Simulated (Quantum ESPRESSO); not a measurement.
# Counting the atoms in a cell of CsI

CsI in the cubic space group Pm3̄m; a = 4.519 Å. Cell and atoms were relaxed with vdW-DF in Quantum ESPRESSO.

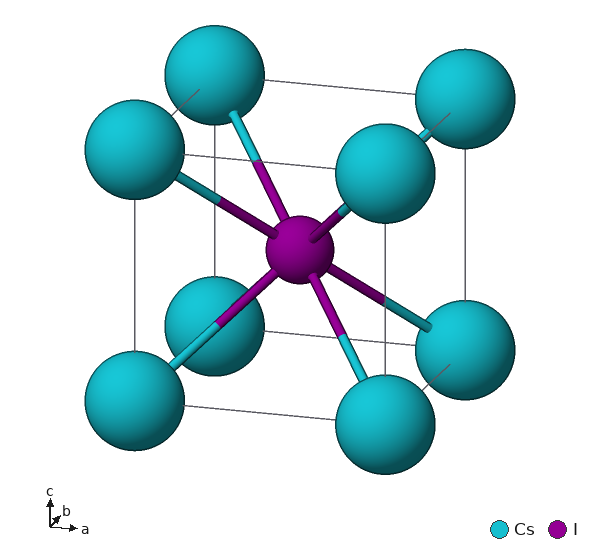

An atom on a face belongs half to this cell, one on an edge a quarter and one at a corner an eighth, since the neighbouring cells share it. That gives:

| element | place | drawn | share of each | atoms |
| --- | --- | --- | --- | --- |
| Cs | at a corner | 8 | 1/8 | 1 |
| I | inside | 1 | 1 | 1 |

So the cell holds 1 Cs and 1 I, which is one formula unit of CsI.

Its volume is 92.31 Å³ and the atoms in it weigh 259.81 u, so the density is 259.81 × 1.6605 / 92.31 = 4.67 g/cm³.

The run (Quantum ESPRESSO's pw.x, cell relaxation, vdW-DF-cx, CsI, 2 atoms, k-mesh 4×4×4, cutoff 952.4 eV) took 2.1 min on 8 MPI ranks of AMD EPYC 7R43 (Zen 3), shared host.

[This study's Quantum ESPRESSO runs used version 7.5.]
